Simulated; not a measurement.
# AlPt₃ seen along its three axes

AlPt₃ in the tetragonal space group P4/mbm, a = 5.448 Å and c = 7.847 Å. The picture shows the structure after relaxing cell and atoms with PBEsol.

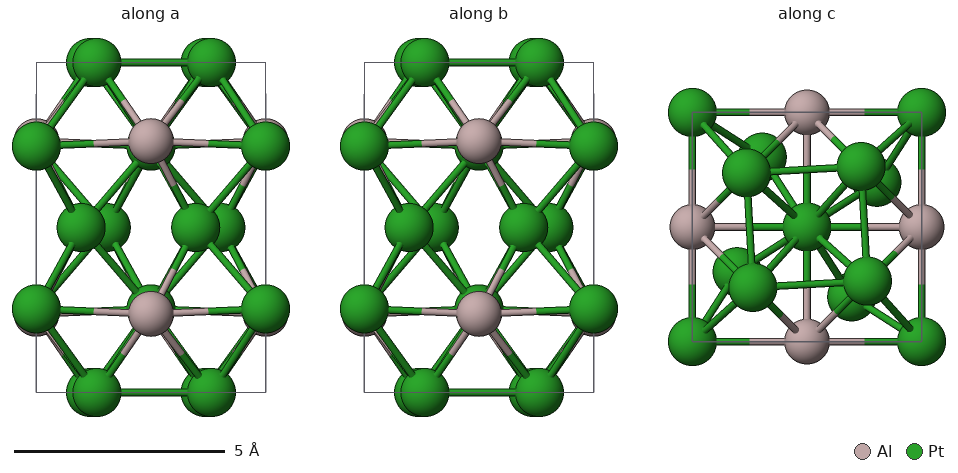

Down c the outline of the cell is a square, 5.45 Å on a side. The other two views show the cell's height c = 7.85 Å.

Atoms that lie behind one another merge in such a view: the 30 balls drawn show at 24 places down a, 24 places down b and 17 places down c.

The structure is taken as given: this run doesn't tell whether it is the form that the compound takes at room conditions.

The run (cell relaxation, PBEsol, AlPt3, 16 atoms, k-mesh 7×7×5, cutoff 420 eV) took 82 s on 4 threads of Arm Neoverse V2, shared host.
